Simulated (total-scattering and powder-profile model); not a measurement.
# What X-rays and neutrons weigh differently in NiS

Millerite (NiS) in the trigonal space group R3m; a = 9.619 Å and c = 3.150 Å. Both functions were computed from this structure, cut at Q = 18 Å⁻¹.

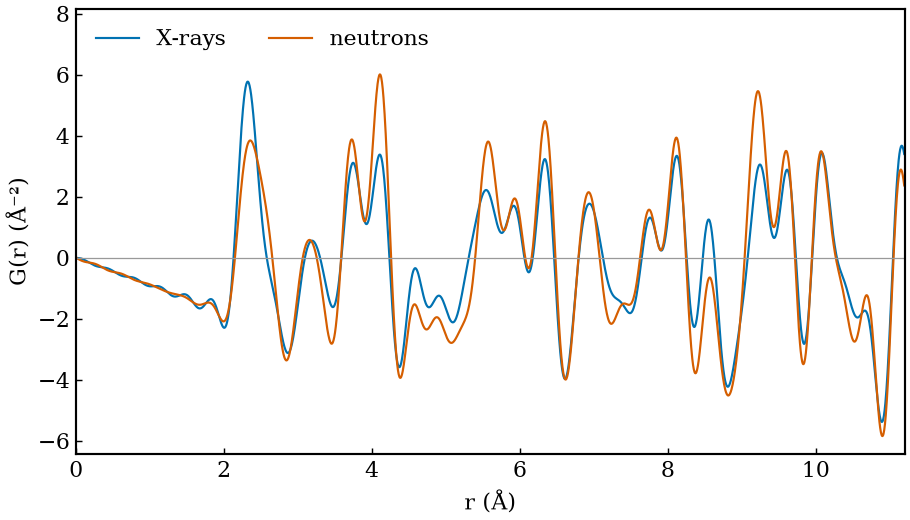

Every pair of atoms contributes at the same distance to both curves, but not with the same weight, since it counts by the product of what both atoms scatter. Ni–Ni pairs, nearest at 2.53 Å, have a weight of 1.62 with X-rays and 2.46 with neutrons (1 would be a pair of average scatterers). X-rays weigh atoms by their electrons (Ni 28 and S 16), neutrons by nuclear scattering lengths (Ni 10.3 fm and S 2.8 fm).
